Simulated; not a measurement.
Run report: Be$_{5}$Pd, single-point calculation

The run: single-point calculation of Be$_{5}$Pd (6 atoms in the cell). Method and program: DFT PBEsol, scalar-relativistic, plane waves, PAW, no spin polarisation.

The structure derives from a Materials Project entry. Figures and captions count atoms from 1; the log counts them from 0 in places.

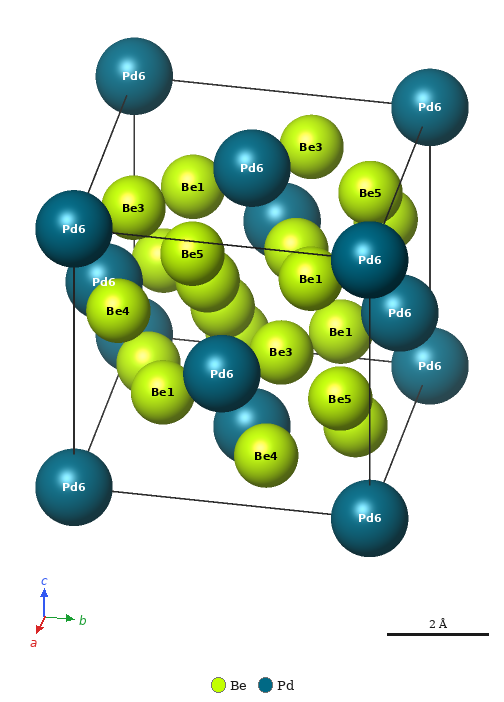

**Figure 1.** The input geometry (spheres-only view of the cell 4 times as large as that of the calculation, set on its symmetry axes, seen at an oblique angle; atoms are numbered from 1 in the order of the input).

The input:
```yaml
crystal:
  lattice:
    - [0.0, 2.9879166363, 2.9879166363]
    - [2.9879166363, 0.0, 2.9879166363]
    - [2.9879166363, 2.9879166363, 0.0]
  atoms:
    - { symbol: Be, position: [0.25, 0.25, 0.25] }
    - { symbol: Be, position: [0.62461445, 0.62461445, 0.62461445] }
    - { symbol: Be, position: [0.12615665, 0.62461445, 0.62461445] }
    - { symbol: Be, position: [0.62461445, 0.12615665, 0.62461445] }
    - { symbol: Be, position: [0.62461445, 0.62461445, 0.12615665] }
    - { symbol: Pd, position: [0.0, 0.0, 0.0] }
basis:
  ecutwfc: 420
  fft_grid_basis: typed
kpoints:
  mp_grid: { grid: [10, 10, 10] }
hamiltonian:
  xc: pbesol
  pseudopotentials: { kind: paw }
scf:
  occupations: { method: gaussian, width: 0.05 }
output:
  forces: true
  stress: true
  eigenvalues: true
  bader: true
  write_density: true
  volumetric_format: npy
```

Hardware: 2 threads of Arm Neoverse N1, 98 GiB of memory available, shared host.

Launched with:
```bash
dft run input.yaml --threads 2 --pin off --max-ram 4096MiB --backend cpu --events-out ev --progress --plain --runs-dir out
```

Log:
```
Engine: dft, aarch64-unknown-linux-gnu
Pseudopotentials: kind: paw
Pseudopotential: Be, paw, valence charge 2, recommended cutoff 420 eV (normal), Be.paw
Pseudopotential: Pd, paw, valence charge 18, recommended cutoff 420 eV (normal), Pd.paw
Functional definition: PBEsol
  exchange = pbesol_x
  correlation = pbesol_c
Crystal: 6 atoms, lattice volume = 53.350 Å³
Basis set: ecut = 420 eV, 1037 PW (Γ), exchange–correlation on 60×60×60 points (8 copies of the dense FFT grid, shifted against one another)
Bands: 20, of which v1, the nominal top of the filled ones, is band 14 counted from 1 (13 counted from 0)
Symmetry: 24 space group operations
Space group: F-43m (ITA 216), of the structure as read, at distance tolerance 3.8e-5 Å
k-points: 47 of 1000 (time reversal used)
Non-local potential: Be, projectors of the file, l = 0: 2, l = 1: 2, l = 2: 1
Non-local potential: Pd, projectors of the file, l = 0: 2, l = 1: 2, l = 2: 2, l = 3: 1
PAW form: soft (Blöchl's): semilocal exchange-correlation on the pseudo side does not see the compensation charge
PAW frozen core: Be, regenerated for the run's functional, and the local potential with it (the file was generated under x = pbe(κ = 0.804, μ = 0.2195149727645171), c = pbe(β = 0.06672455060314922))
PAW frozen core: Pd, regenerated for the run's functional, and the local potential with it (the file was generated under x = pbe(κ = 0.804, μ = 0.2195149727645171), c = pbe(β = 0.06672455060314922))
PAW one-centre angular grid: Be, 110 points (default); XC on 64 Gauss nodes
PAW one-centre angular grid: Pd, 590 points (default); XC on 64 Gauss nodes
Initial density: superposition of atomic densities (neutral atoms: chi_scale 0, normalization atom), corrected by the library's trained network
Initial wavefunctions: pseudopotential atomic-orbital guess
Functional: x = pbesol(κ = 0.804, μ = 0.12345679012345678), c = pbesol(β = 0.046)
SCF iter   1: F=—  HF=-7360.419814 eV  |F-HF|=—  |Δ(HF+E_count)|=         —  Δρ=1.26e-2  dr2=8.98e-2  ethr=1.77e-3  ⟨swp⟩=5.7  Hψ=4701  notcnv=0  defer=8
preconditioner: auto → none  [insulator: Δε(μ)=0.117 eV  Ē_g=9.191 eV  σ=0.050 eV  W_gap=0.74  n_scr=14 (ndim 8)  ℏωp=22.7 eV  f_vac=0.000  D(μ)=0.70/eV (n_scr^D=0)  ε∞_Penn≈7.1]
SCF iter   2: F=—  HF=-7360.400862 eV  |F-HF|=—  |Δ(HF+E_count)|=   1.90e-2  Δρ=2.24e-3  dr2=2.24e-3  ethr=3.21e-4  ⟨swp⟩=3.0  Hψ=2062  notcnv=0  defer=60
SCF iter   3: F=—  HF=-7360.400259 eV  |F-HF|=—  |Δ(HF+E_count)|=   6.03e-4  Δρ=7.03e-4  dr2=1.89e-4  ethr=7.99e-6  ⟨swp⟩=1.0  Hψ=880  notcnv=0  defer=13
automatic band count: iteration 3 solves 19 bands in place of 20: the levels show a gap, and the empty bands left out lie too high to hold charge; the band table lists the bands solved (type scf.n_extra_bands for more)
SCF iter   4: F=—  HF=-7360.400194 eV  |F-HF|=—  |Δ(HF+E_count)|=   6.46e-5  Δρ=3.19e-5  dr2=6.03e-7  ethr=6.77e-7  ⟨swp⟩=2.1  Hψ=1379  notcnv=0  defer=13
SCF iter   5: F=—  HF=-7360.400186 eV  |F-HF|=—  |Δ(HF+E_count)|=   8.24e-6  Δρ=1.04e-5  dr2=6.58e-8  ethr=2.15e-9  ⟨swp⟩=2.0  Hψ=1382  notcnv=0  defer=13
SCF iter   6: F=-7360.400186 eV  HF=-7360.400186 eV  |F-HF|=1.82e-11  |Δ(HF+E_count)|=   1.61e-8  Δρ=1.92e-6  dr2=7.38e-10  ethr=2.35e-10  ⟨swp⟩=2.9  Hψ=3178  notcnv=0
SCF 1 converged in 6 iterations: F = -7360.400186 eV  dr2 = 7.38e-10
  greatest PAW one-centre occupation: 0.998 electrons in one spin orbital (limit 2), on the Pd atom at site 5 (counted from 0), in its partial waves of l = 0
SCF converged after 6 iterations
Free energy (F): -7360.400186 eV
Harris-Foulkes:  -7360.400186 eV  (|F-HF|=1.82e-11)
Internal energy: -7360.399258 eV  (E = F + TS)
E sigma→0 (E₀):  -7360.399722 eV
Entropy (-TS):   -0.000928 eV (-0.155 meV/atom)
Fermi energy:    11.462640 eV
--- Per-component energies (eV) ---
  E_band       = -247.464279
  E_kinetic    = 616.886282
  E_local      = -2856.130603  (includes V_loc(G=0)·N_el)
  E_nonlocal   = 237.965413
  E_hartree    = 1202.738184
  E_xc         = -267.805783
  E_vxc        = -317.854108  (∫ρ·V_xc dr)
  E_paw        = -3969.152922  (= ΣΔE_a)
  E_vpaw       = -333.807881  (= ΣTr[D̂ρ^β])
  E_aug_tail   = 0.000211  (compensation charges beyond the density's cutoff)
  E_ewald      = -2325.250223
  E_core_change = 0.350181  (= ΣΔE_core)
  E_smearing   = -0.000928  (= −TS)
  E_closure    = 0.000000  (closes the sum)
  Σ components = -7360.400186   (vs F -7360.400186, Δ=0.00e0)
--- Forces (eV/Å), atoms counted from 1 ---
  atom   1  Be    -0.00000000    -0.00000000    -0.00000000
  atom   2  Be     0.03838697     0.03838697     0.03838697
  atom   3  Be     0.03838697    -0.03838697    -0.03838697
  atom   4  Be    -0.03838697     0.03838697    -0.03838697
  atom   5  Be    -0.03838697    -0.03838697     0.03838697
  atom   6  Pd     0.00000000     0.00000000     0.00000000
  max |Σ_I F_I| component: 1.16e-17 eV/Å
--- Stress (GPa, compression-positive) ---
       -2.085751       0.000000      -0.000000
       -0.000000      -2.085751       0.000000
        0.000000       0.000000      -2.085751
  P = ⅓ Tr σ = -2.0858 GPa (-20.858 kbar)
--- Band table (eV; the first three rows and the last of 47) ---
  k-point 0: bands = ["-74.1566", "-39.8771", "-39.8771", "-39.8771", "1.0827", "6.1103", "6.1103", "6.1103", "6.7909", "6.7909", "7.9039", "11.3855", "11.3855", "11.3855", "14.6849", "14.7242", "14.7242", "14.7242", "16.2845"]
  k-point 1: bands = ["-74.1566", "-39.8773", "-39.8772", "-39.8772", "1.1877", "5.9880", "6.1403", "6.1403", "6.7983", "6.7983", "7.9195", "10.7839", "11.3326", "11.3326", "14.4436", "14.4436", "14.6935", "15.3944", "16.2996"]
  k-point 2: bands = ["-74.1566", "-39.8778", "-39.8773", "-39.8773", "1.4987", "5.6416", "6.1978", "6.1978", "6.8558", "6.8558", "7.9031", "9.7705", "11.1211", "11.1211", "13.9798", "13.9798", "14.7305", "16.5261", "16.5261"]
  k-point 46: bands = ["-74.1566", "-39.8786", "-39.8783", "-39.8780", "4.2272", "4.6040", "5.1431", "5.5316", "7.3586", "7.5378", "7.6276", "7.7028", "8.4707", "11.0863", "11.6430", "15.4302", "15.4315", "18.1287", "19.5222"]
--- Bader charges: 6 sites ---
  site symbol  charge [e]  shift [e] shared [e]
     0     Be      1.2716     0.0000     1.2134
     1     Be      1.2461     0.0166     0.5667
     2     Be      1.2460     0.0163     0.5668
     3     Be      1.2461     0.0163     0.5668
     4     Be      1.2460     0.0163     0.5668
     5     Pd     -2.9853     0.0000    -3.4805
  maxima off the nuclei: 2, with 3.2705 electrons
  on the straight line to a nucleus their density falls by 1.6e-2 to 5.0e-2 of itself; PAW files or a low cutoff
  can make one that falls by little (a run on other files and one at a higher cutoff tell): if they did, read the shared
  charge, to which what the maxima have on the atom's side is counted
  estimated error of the sums over rays = 1.2e-3 e
```

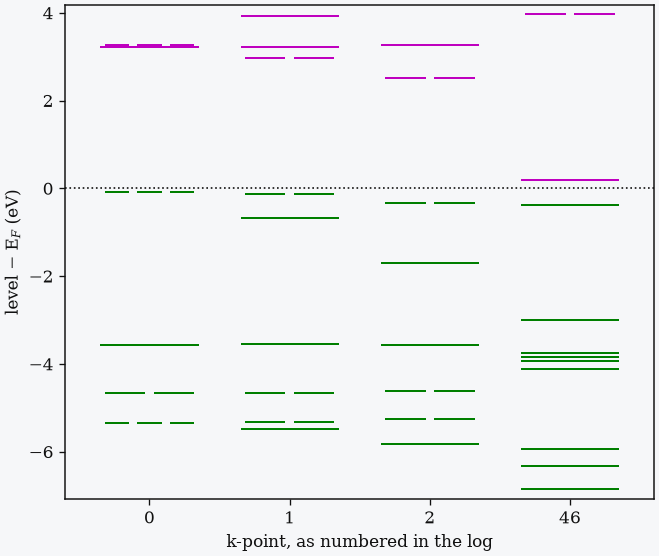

**Figure 2.** Kohn–Sham levels near the Fermi level (dotted) at the few k-points that the log prints; levels within 0.02 eV of each other stand side by side. The system is metallic on the full mesh.

Summary:

| quantity | value |
| --- | --- |
| outcome | converged |
| space group (tolerance 0.01 Å) | F-43m (216) |
| electrons treated | 28 |
| free energy | −7360.4002 eV |
| Fermi energy | 11.463 eV |
| gap on the k-point mesh | none (metallic) |
| pressure | −2.09 GPa |
| largest force (length of the vector) | 0.066 eV/Å |
| wall time | 82 s (CPU time 2.7 min) |
| peak memory | 0.35 GiB |
